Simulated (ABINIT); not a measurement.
# BP: band gap against temperature

BP (space group F4̄3m, No. 216); a = 4.538 Å. The shift comes from the electron–phonon self-energy, computed by ABINIT with LDA and summed on 24 × 24 × 24 phonon wavevectors, taken at the Kohn–Sham energies.

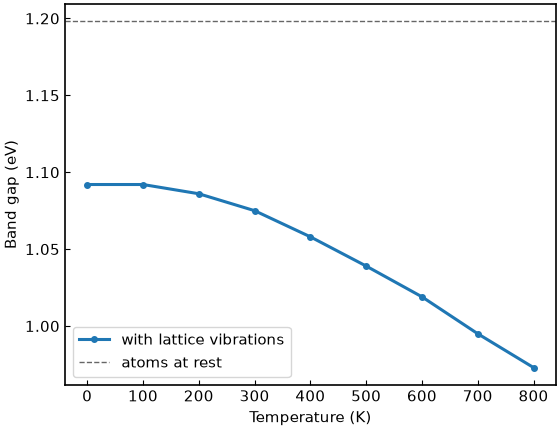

The atoms move even at 0 K, and that alone lowers the gap by 106 meV. At 300 K the shift is −123 meV. Thermal expansion is left out, and the gap of the resting crystal, 1.20 eV, is that of LDA, which is too small as a rule.

Wall times in the study that this comes from, which may hold more runs than are used here (ABINIT, LDA, BP, 2 atoms, cutoff 38 Ha, q-mesh 4×4×4), all on 5 MPI ranks of Intel Xeon at 2.80GHz (Skylake/Cascade Lake), shared host:

| run | k-mesh | dense mesh | wall time |
| --- | --- | --- | --- |
| phonons and first-order potentials by linear response | 8×8×8 | – | 25 min |
| electron-phonon self-energy | 24×24×24 | 24×24×24 | 3.7 min |

Each time is that of one step. Some steps read the files of earlier runs, which need not all be listed here.
